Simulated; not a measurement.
# Pt: vibrational heat capacity

Pt (space group Fm3̄m, No. 225); a = 3.894 Å. The phonons behind the curve were computed with LDA by linear response on a 4 × 4 × 4 mesh of wavevectors (a plane-wave cutoff of 420 eV and 24 × 24 × 24 k-points), at the computed lattice constants.

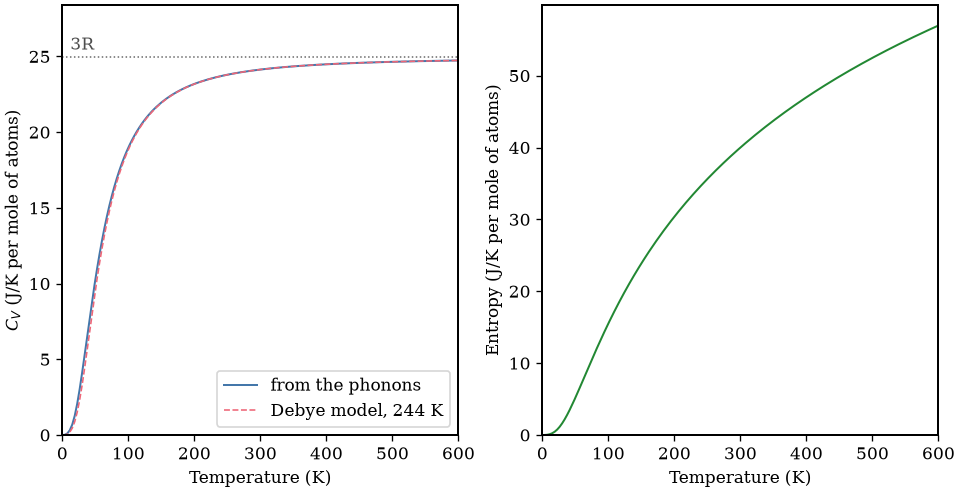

At 300 K the heat capacity is 24.1 J/K per mole of atoms, 97 % of the classical 3R = 24.9. Half of 3R is reached at 59 K and 90 % at 166 K. The highest phonon frequency is 203 cm⁻¹, which corresponds to 293 K: far below that temperature the stiffest modes are hardly excited. The dashed line is a Debye model with 244 K, taken from the second moment of the spectrum. It departs most near 38 K, where it is 0.9 J/K lower than the sum over the computed modes. The vibrational entropy at 300 K is 40.0 J/K per mole of atoms. All of this is harmonic, at constant volume.

Cost of the run (DFPT phonons, LDA, Pt, 1 atom, k-mesh 24×24×24, cutoff 420 eV, q-mesh 4×4×4): 5.8 min of wall time on 4 threads of Arm Neoverse V1, shared host.
